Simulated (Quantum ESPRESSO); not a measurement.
# How the atoms sit in LaFeSi

LaFeSi (space group P4/nmm, No. 129), with a = 4.117 Å and c = 7.391 Å. Cell and atoms were relaxed with PBEsol+U in Quantum ESPRESSO.

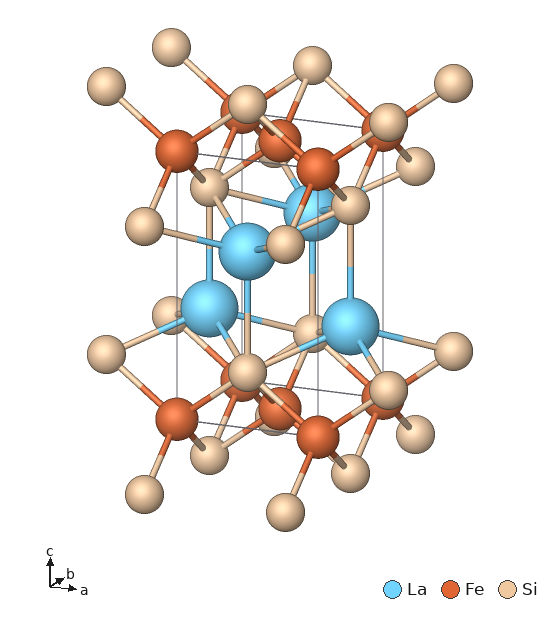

Thin lines mark the conventional cell. Atoms beyond the cell are drawn where they complete the neighbours of those inside.

Each La has five Si neighbours, four at 3.07 Å and one at 3.33 Å. Around each Fe lie four Si, at the corners of a tetrahedron, 2.57 Å away. The FeSi₄ tetrahedra share edges and corners with one another. Each Si is bound to four Fe and five La. Taken together, the bonds run through the whole crystal in three dimensions.

With 2 formula units in a cell of 125.3 Å³ the density is 5.91 g/cm³.

Measured cost: 22 min on 8 MPI ranks of Arm Neoverse V2, shared host (Quantum ESPRESSO's pw.x, cell relaxation, PBEsol+U, spin-polarised, LaFeSi, 6 atoms, k-mesh 6×6×4, cutoff 612.3 eV).

[This study's Quantum ESPRESSO runs used version 7.5.]
